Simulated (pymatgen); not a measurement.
# SrC₆ seen with X-rays and with neutrons

SrC₆, hexagonal, space group P6₃/mmc (No. 194), with a = 4.324 Å and c = 9.791 Å (computed by DFT). Both patterns were computed from this one structure by kinematic theory, for Cu Kα₁ radiation (1.5406 Å) and neutrons of 1.1545 Å (nuclear scattering alone). The axis d doesn’t depend on the wavelength, so lines of the same planes stand at the same place.

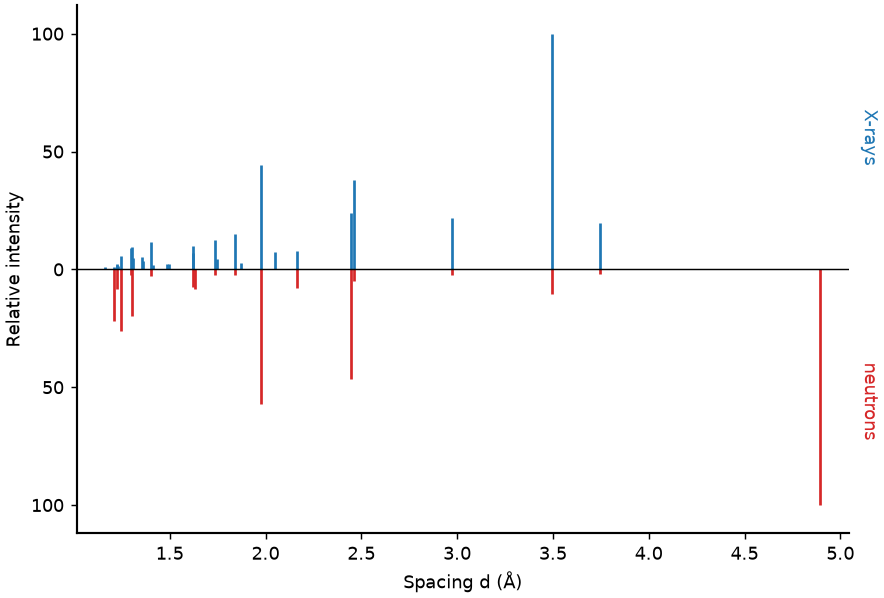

In the range that both cover, (101) (d = 3.497 Å) is the strongest line with X-rays and (002) (d = 4.896 Å) with neutrons. (101) goes from 100 % with X-rays to 10 % with neutrons. X-rays scatter from electrons, so Sr with 38 of them outweighs C with 6, and the atoms' scattering falls off towards small d. Neutrons scatter from nuclei, without such a fall-off, and with scattering lengths that have nothing to do with the number of electrons: 7.0 fm for Sr and 6.6 fm for C. The X-ray pattern was computed with B factors of 0.5 to 0.7 Å², the neutron pattern with B factors of 1.4 to 1.9 Å². Both patterns are scaled to their strongest line in the range shown; lines under about 2 % are missing. Whether SrC₆ takes this structure at room conditions isn't tested here.

Wall times of the underlying runs (pymatgen, SrC6), all on 1 thread of Arm Neoverse N1, shared host:

| run | wall time |
| --- | --- |
| X-ray powder pattern | 2.1 s |
| neutron powder pattern | 2.1 s |
